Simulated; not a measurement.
# Infrared lines of MoS₂

MoS₂ (space group P6₃/mmc, No. 194), a = 3.122 Å and c = 12.077 Å. Zone-centre modes computed with LDA from force constants that density-functional perturbation theory gave on 3 × 3 × 1 wavevectors (a plane-wave cutoff of 420 eV and 12 × 12 × 4 k-points), at the computed lattice constants. Each line is drawn with a width of 6 cm⁻¹, chosen for the plot; the lines are those of transverse modes, and the longitudinal ones of polar modes lie higher.

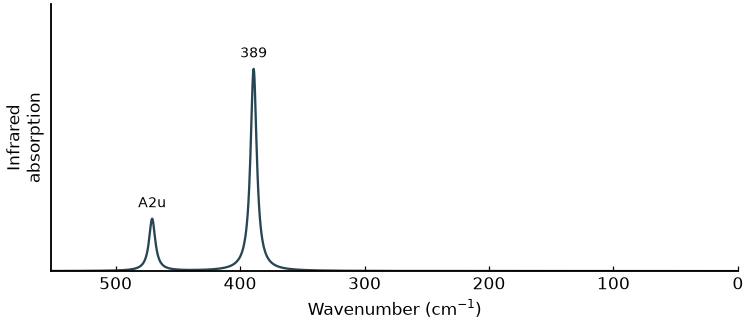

The primitive cell has six atoms, so there are 15 optical modes at the zone centre; they fall on ten frequencies. In the infrared spectrum the mode at 389.1 cm⁻¹ stands out.

```
frequency (cm⁻¹)  modes  infrared (strongest = 100)
            35.2      2                           0
            55.6      1                           0
           287.8      2                           0
           290.4      2                           0
           388.6      2                           0
           389.1      2                         100
           409.3      1                           0
           413.6      1                           0
           470.6      1                          26
           474.6      1                           0
```

The run (DFPT phonons, LDA, MoS2, 6 atoms, k-mesh 12×12×4, cutoff 420 eV, q-mesh 3×3×1) took 14 s on 1 × NVIDIA GB200 with 18 threads of Arm Neoverse V2, shared host.
